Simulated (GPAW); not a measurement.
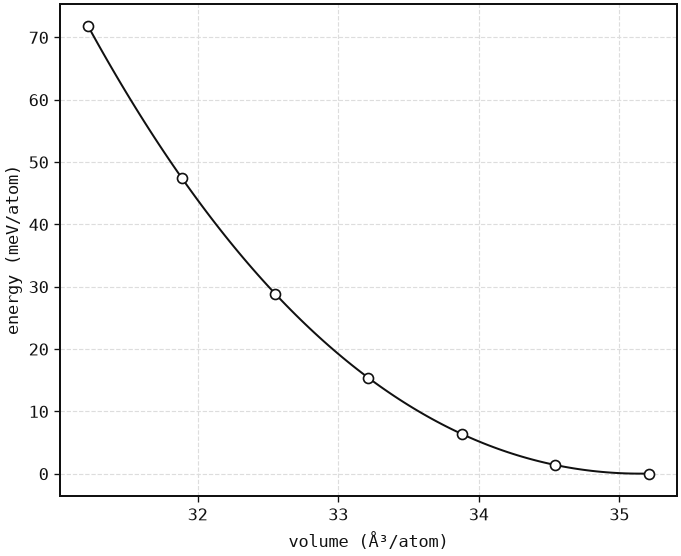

The picture above shows the energy against volume for HgTe, space group F-43m (No. 216).

Structure:
```cif
data_structure
_symmetry_space_group_name_H-M 'P 1'
_symmetry_Int_Tables_number 1
_cell_length_a 4.5460
_cell_length_b 4.5460
_cell_length_c 4.5460
_cell_angle_alpha 60.000
_cell_angle_beta 60.000
_cell_angle_gamma 60.000
_cell_volume 66.43
loop_
_atom_site_label
_atom_site_type_symbol
_atom_site_fract_x
_atom_site_fract_y
_atom_site_fract_z
_atom_site_occupancy
Hg1 Hg 0.00000 0.00000 0.00000 1
Te1 Te 0.75000 0.75000 0.75000 1
```

Calculation (GPAW 26.7.0): PAW DFT in plane waves, on a grid or in atomic orbitals, no spin polarisation; energies at scaled volumes of the given cell, shape and fractions fixed, counted from the fit's minimum, third-order Birch-Murnaghan fit. Level: rSCAN with D4.

k mesh 6×6×6; occupations Fermi–Dirac; smearing width 0.05 eV; potentials GPAW PAW data sets (gpaw data 1.2.1); wave cutoff 600 eV; program settings basis pw.

From this curve and the settings, what does the calculation give for the pressure at the same points?

The pressure falls from 6.57 GPa at volume 31.22 Å³/atom to −0.09 GPa at 35.21 Å³/atom.

| volume (Å³/atom) | pressure (GPa) |
| --- | --- |
| 31.22 | 6.57 |
| 31.89 | 5.12 |
| 32.55 | 3.83 |
| 33.22 | 2.67 |
| 33.88 | 1.64 |
| 34.54 | 0.73 |
| 35.21 | −0.09 |

Caveats: the fit and the printed pressures don't fully agree, or the minimum lies near the end of the range; spin-orbit coupling left out, heavy elements.

The rSCAN+D4 equation of state behind this (2 atoms in its input) needed 5.4 min (wall time) on one thread of Arm Neoverse V2. The host was shared with other jobs, which can slow a run.
